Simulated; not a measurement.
## Geometry relaxation of CH5AlO (part 1 of 2)

CH5AlO, computed with RKS PBE0-D4/def2-TZVP.

Figures and captions count atoms from 1; the log counts them from 0 in places.

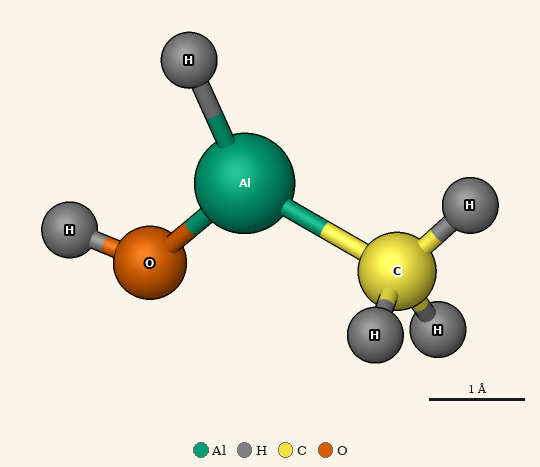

**Figure 1.** The structure as given in the input (ball-and-stick view, seen at a tilt). Sticks mark near contacts. Bond lengths as drawn: Al–C 1.95 Å, Al–H 1.60 Å, Al–O 1.71 Å, C–H 1.09 to 1.10 Å and H–O 0.96 Å.

## Input
```yaml
crystal:
  periodic: [false, false, false]
  atoms:
    - {symbol: Al, position_ang: [-0.416295, -0.503349, 0.137880]}
    - {symbol: H, position_ang: [0.249591, -1.900471, 0.526891]}
    - {symbol: C, position_ang: [-0.027313, 0.443015, -1.517294]}
    - {symbol: O, position_ang: [-1.788826, 0.018137, 1.010635]}
    - {symbol: H, position_ang: [-0.613649, 0.029158, -2.344724]}
    - {symbol: H, position_ang: [1.026466, 0.364582, -1.798785]}
    - {symbol: H, position_ang: [-0.281617, 1.503923, -1.443300]}
    - {symbol: H, position_ang: [-2.097960, -0.441086, 1.789122]}
basis:
  gaussian: {orbitals: def2-TZVP}
hamiltonian: {xc: pbe0, dispersion: d4}
relax: {f_tol: 0.005, max_steps: 200}
```

Machine: 8 threads of Intel Xeon @ 2.90GHz, 31 GiB of memory available, shared host.

Launched with:
```bash
dft run in.yaml --threads 8 --pin off --events-out ev --progress --plain --max-ram 19148MiB
```

## The program's output
```
Functional definition: PBE0
  name "PBE0"
  cite "Adamo & Barone, J. Chem. Phys. 110, 6158 (1999) doi:10.1063/1.478522"
  cite "Perdew, Burke & Ernzerhof, Phys. Rev. Lett. 77, 3865 (1996) doi:10.1103/PhysRevLett.77.3865"
  parent pbe
  parameter a = 0.25
  parameter kappa = 0.804
  parameter beta = 0.06672455060314922
  exchange = (1 - a)*pbe_x(kappa = kappa, mu = beta*pi^2/3) + a*exact_x
  correlation = pbe_c(beta = beta)
830 factors; their error is unknown
mean field evaluation 1: about -9748.1735 eV, gradient 7.5e1 eV
mean field evaluation 2: about -9729.1693 eV, gradient 1.2e2 eV
mean field evaluation 4: about -9758.6742 eV, gradient 6.8e0 eV
mean field evaluation 8: about -9758.7806 eV, gradient 2.3e-2 eV
mean field evaluation 16: about -9758.7933 eV, gradient 6.4e-5 eV
mean field -9758.79334820 eV, -358.6290407986 hartree, gradient 6.4e-5 eV, S^2 0.000000; 0 other end points of the search recorded, 0 dependent functions left out
the calculation of the forces begins
reference -9758.79337917 eV, -358.6290419366 hartree; 16, 16 occupied and 113, 113 virtual orbitals, 830 factors
relax step   1: F+E_penalty+E_count = -9758.87856690 eV  Δ(F+E_penalty+E_count) = +0.000e0 eV  max|allowed force component| = 4.522e-1 eV/Å  Δτ_max = 0.0000 Å  (24 SCF iters, accepted)
these checks for a lower state are left out or cut short: starts, cluster_reference, orbital_swaps, neighbouring_geometries, increment
830 factors; their error is unknown
mean field -9758.80341522 eV, -358.6294107546 hartree, gradient 9.6e-6 eV, S^2 0.000000; 0 other end points of the search recorded, 0 dependent functions left out
[... from here on the field's lines of each further geometry are left out, up to the last ...]
relax step   2: F+E_penalty+E_count = -9758.88833994 eV  Δ(F+E_penalty+E_count) = -9.773e-3 eV  max|allowed force component| = 4.767e-1 eV/Å  Δτ_max = 0.1627 Å  (28 SCF iters, accepted)
relax step   3: F+E_penalty+E_count = -9758.91055983 eV  Δ(F+E_penalty+E_count) = -2.222e-2 eV  max|allowed force component| = 1.833e-1 eV/Å  Δτ_max = 0.0608 Å  (27 SCF iters, accepted)
relax step   4: F+E_penalty+E_count = -9758.91304106 eV  Δ(F+E_penalty+E_count) = -2.481e-3 eV  max|allowed force component| = 5.009e-2 eV/Å  Δτ_max = 0.0308 Å  (29 SCF iters, accepted)
relax step   5: F+E_penalty+E_count = -9758.91344913 eV  Δ(F+E_penalty+E_count) = -4.081e-4 eV  max|allowed force component| = 1.471e-2 eV/Å  Δτ_max = 0.0245 Å  (29 SCF iters, accepted)
relax step   6: F+E_penalty+E_count = -9758.91375085 eV  Δ(F+E_penalty+E_count) = -3.017e-4 eV  max|allowed force component| = 2.590e-2 eV/Å  Δτ_max = 0.0430 Å  (28 SCF iters, accepted)
relax step   7: F+E_penalty+E_count = -9758.91390526 eV  Δ(F+E_penalty+E_count) = -1.544e-4 eV  max|allowed force component| = 2.603e-2 eV/Å  Δτ_max = 0.0170 Å  (28 SCF iters, accepted)
relax step   8: F+E_penalty+E_count = -9758.91423794 eV  Δ(F+E_penalty+E_count) = -3.327e-4 eV  max|allowed force component| = 5.509e-2 eV/Å  Δτ_max = 0.0514 Å  (27 SCF iters, accepted)
relax step   9: F+E_penalty+E_count = -9758.91442940 eV  Δ(F+E_penalty+E_count) = -1.915e-4 eV  max|allowed force component| = 4.509e-2 eV/Å  Δτ_max = 0.0179 Å  (29 SCF iters, accepted)
relax step  10: F+E_penalty+E_count = -9758.91405923 eV  Δ(F+E_penalty+E_count) = +3.702e-4 eV  max|allowed force component| = 8.601e-2 eV/Å  Δτ_max = 0.0743 Å  (27 SCF iters, rejected (line search))
relax step  11: F+E_penalty+E_count = -9758.91468555 eV  Δ(F+E_penalty+E_count) = -2.561e-4 eV  max|allowed force component| = 2.466e-2 eV/Å  Δτ_max = 0.0363 Å  (29 SCF iters, accepted)
relax step  12: F+E_penalty+E_count = -9758.91488821 eV  Δ(F+E_penalty+E_count) = -2.027e-4 eV  max|allowed force component| = 1.802e-2 eV/Å  Δτ_max = 0.0319 Å  (28 SCF iters, accepted)
relax step  13: F+E_penalty+E_count = -9758.91493371 eV  Δ(F+E_penalty+E_count) = -4.549e-5 eV  max|allowed force component| = 1.452e-2 eV/Å  Δτ_max = 0.0038 Å  (29 SCF iters, accepted)
relax step  14: F+E_penalty+E_count = -9758.91499781 eV  Δ(F+E_penalty+E_count) = -6.411e-5 eV  max|allowed force component| = 1.125e-2 eV/Å  Δτ_max = 0.0151 Å  (29 SCF iters, accepted)
relax step  15: F+E_penalty+E_count = -9758.91503777 eV  Δ(F+E_penalty+E_count) = -3.996e-5 eV  max|allowed force component| = 2.131e-2 eV/Å  Δτ_max = 0.0184 Å  (29 SCF iters, accepted)
relax step  16: F+E_penalty+E_count = -9758.91507514 eV  Δ(F+E_penalty+E_count) = -3.737e-5 eV  max|allowed force component| = 1.794e-2 eV/Å  Δτ_max = 0.0194 Å  (28 SCF iters, accepted)
relax step  17: F+E_penalty+E_count = -9758.91509461 eV  Δ(F+E_penalty+E_count) = -1.946e-5 eV  max|allowed force component| = 1.071e-2 eV/Å  Δτ_max = 0.0160 Å  (28 SCF iters, accepted)
relax step  18: F+E_penalty+E_count = -9758.91509305 eV  Δ(F+E_penalty+E_count) = +1.560e-6 eV  max|allowed force component| = 1.014e-2 eV/Å  Δτ_max = 0.0080 Å  (29 SCF iters, rejected (line search))
relax step  19: F+E_penalty+E_count = -9758.91510559 eV  Δ(F+E_penalty+E_count) = -1.098e-5 eV  max|allowed force component| = 6.294e-3 eV/Å  Δτ_max = 0.0039 Å  (29 SCF iters, accepted)
the calculation of the forces begins
reference -9758.82997881 eV, -358.6303869487 hartree; 16, 16 occupied and 113, 113 virtual orbitals, 830 factors
relax step  20: F+E_penalty+E_count = -9758.91510614 eV  Δ(F+E_penalty+E_count) = -5.548e-7 eV  max|allowed force component| = 3.535e-3 eV/Å  Δτ_max = 0.0013 Å  (21 SCF iters, accepted)
830 factors; their error is unknown
mean field evaluation 160: about -9758.8299 eV, gradient 3.1e-2 eV
```

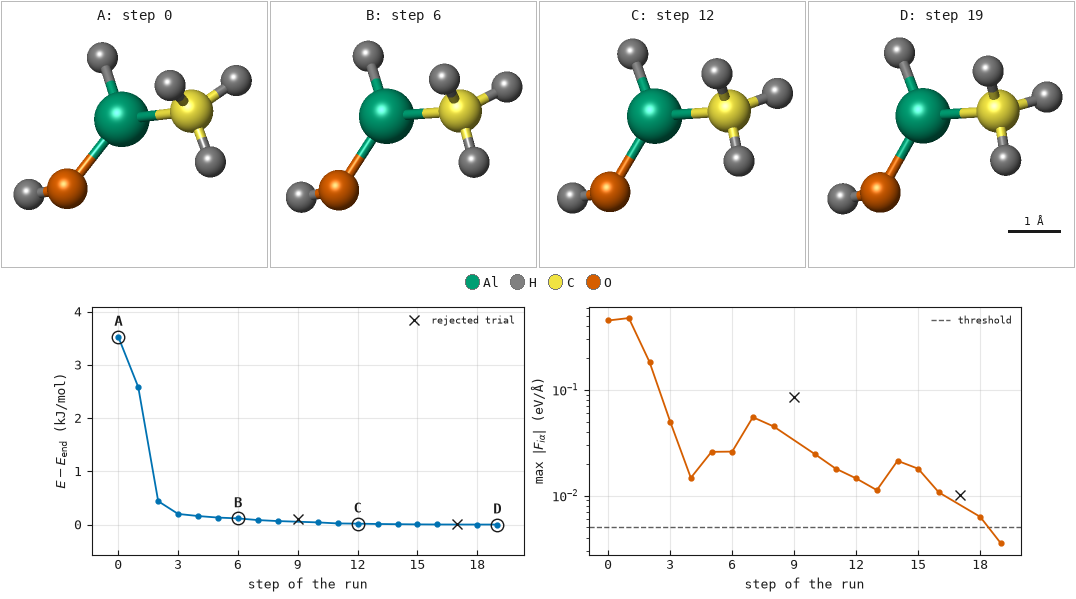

**Figure 2.** Frames of the relaxation (ball-and-stick view, seen at a tilt) above the curves, on which the letters mark them (the first geometry is step 0 here and step 1 in the log).

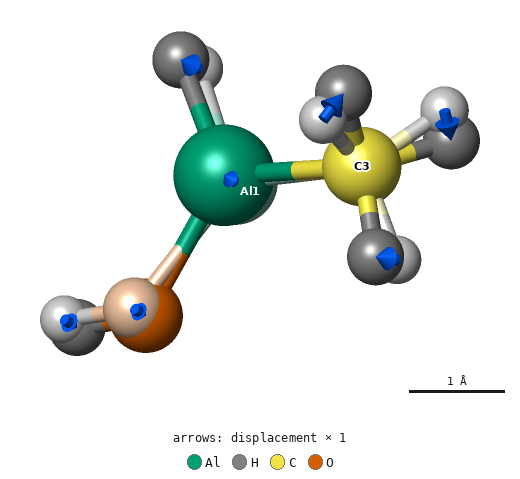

**Figure 3.** Start (faint) and end (solid) with the displacements as blue arrows, at true length (ball-and-stick view, seen at a tilt). The two geometries are laid on each other by the best rigid fit. H5 moves most after the best rigid fit: 0.37 Å. Largest moves by element: H 0.37 Å, O 0.19 Å, Al 0.18 Å, C 0.02 Å. Among the contacts that change: Al1–O4 1.708 → 1.701 Å, Al1–H2 1.596 → 1.589 Å, Al1–C3 1.946 → 1.940 Å. The energy falls by 3.53 kJ/mol in 19 geometry steps. Largest force component: 0.45 eV/Å at the start, 0.0035 eV/Å at the end. The line search rejected the trial steps at points 9, 17 (counted from 0) and went back. (Atoms are counted from 1 in the order of the input.)

```
mean field -9758.82994777 eV, -358.6303858082 hartree, gradient 1.7e-5 eV, S^2 0.000000; 1 other end points of the search recorded, 0 dependent functions left out
the calculation of the forces begins
reference -9758.82997881 eV, -358.6303869487 hartree; 16, 16 occupied and 113, 113 virtual orbitals, 830 factors
Total energy: -9758.91513718 eV, -358.6335164610 hartree
Atom 0 at    -0.537695    -0.589062     0.040689 Å, force     0.002975     0.002696     0.001618 eV/Å
Atom 1 at     0.034438    -2.033083     0.376862 Å, force    -0.001037    -0.000365    -0.000715 eV/Å
Atom 2 at    -0.043587     0.440059    -1.528483 Å, force    -0.003535    -0.001453     0.001397 eV/Å
Atom 3 at    -1.652719     0.106402     1.120282 Å, force    -0.000092    -0.002434     0.000168 eV/Å
Atom 4 at    -0.288964    -0.101663    -2.447672 Å, force    -0.000003    -0.001036    -0.002395 eV/Å
Atom 5 at     1.035357     0.623358    -1.556118 Å, force     0.002610    -0.000158     0.000608 eV/Å
Atom 6 at    -0.551966     1.406239    -1.559502 Å, force    -0.000742     0.001454     0.000276 eV/Å
Atom 7 at    -1.944467    -0.338340     1.914368 Å, force    -0.000176     0.001297    -0.000957 eV/Å
Dipole moment:     0.035187    -0.118528     0.043535 e Å
```

## Trajectory as extended XYZ (Å, eV, eV/Å), 20 frames, from step=1 to step=20
```
8
Properties=species:S:1:pos:R:3:forces:R:3 step=1 energy=-9758.87857
Al   -0.4163   -0.5033    0.1379   -0.4522  -0.2893  -0.3199
H     0.2496   -1.9005    0.5269    0.0747   0.1654   0.1172
C    -0.0273    0.4430   -1.5173    0.1552   0.1585   0.1688
O    -1.7888    0.0181    1.0106    0.2657   0.0334  -0.0109
H    -0.6136    0.0292   -2.3447   -0.0202  -0.0560   0.0591
H     1.0265    0.3646   -1.7988   -0.0069   0.0034  -0.0256
H    -0.2816    1.5039   -1.4433   -0.0005  -0.0032  -0.0267
H    -2.0980   -0.4411    1.7891   -0.0158  -0.0123   0.0380
8
Properties=species:S:1:pos:R:3:forces:R:3 step=2 energy=-9758.88834
Al   -0.5143   -0.5959    0.0469    0.0102   0.3836   0.4767
H     0.2598   -1.8996    0.5619   -0.1629   0.0543  -0.1352
C    -0.0310    0.4443   -1.5287   -0.0669  -0.1159  -0.0112
O    -1.7439    0.0599    1.0586    0.2403  -0.2952  -0.3524
H    -0.5630    0.0347   -2.3962    0.0608   0.0715  -0.0514
H     1.0397    0.4008   -1.7568   -0.0870  -0.0569   0.0379
H    -0.3188    1.4959   -1.4374   -0.0336  -0.0758   0.0356
H    -2.0781   -0.4261    1.8120    0.0390   0.0345   0.0000
8
Properties=species:S:1:pos:R:3:forces:R:3 step=3 energy=-9758.91056
Al   -0.4784   -0.5599    0.0802   -0.1501   0.0956   0.1004
H     0.2490   -1.8992    0.5472   -0.0367   0.0585  -0.0201
C    -0.0302    0.4434   -1.5248    0.0078  -0.0162   0.0536
O    -1.7671    0.0396    1.0342    0.1833  -0.1388  -0.1102
H    -0.5758    0.0330   -2.3820    0.0171   0.0101  -0.0126
H     1.0352    0.3881   -1.7668   -0.0252  -0.0168   0.0035
H    -0.3094    1.4970   -1.4386   -0.0126  -0.0263   0.0089
H    -2.0728   -0.4281    1.8110    0.0163   0.0339  -0.0235
8
Properties=species:S:1:pos:R:3:forces:R:3 step=4 energy=-9758.91304
Al   -0.4916   -0.5569    0.0739    0.0225  -0.0501   0.0233
H     0.2311   -1.9004    0.5287   -0.0172   0.0270  -0.0087
C    -0.0331    0.4417   -1.5237    0.0090   0.0119  -0.0286
O    -1.7616    0.0353    1.0379    0.0027  -0.0049   0.0028
H    -0.5497    0.0230   -2.3949    0.0081   0.0016   0.0015
H     1.0382    0.3989   -1.7415   -0.0174  -0.0013   0.0083
H    -0.3294    1.4905   -1.4471   -0.0035   0.0056   0.0015
H    -2.0536   -0.4182    1.8271   -0.0042   0.0103  -0.0001
```

The PBE0-D4/def2-TZVP relaxation behind this (8 atoms in its input) needed 15 s of wall time on 8 threads of Intel Xeon Platinum 8375C. The machine was shared, and the program was a development build.
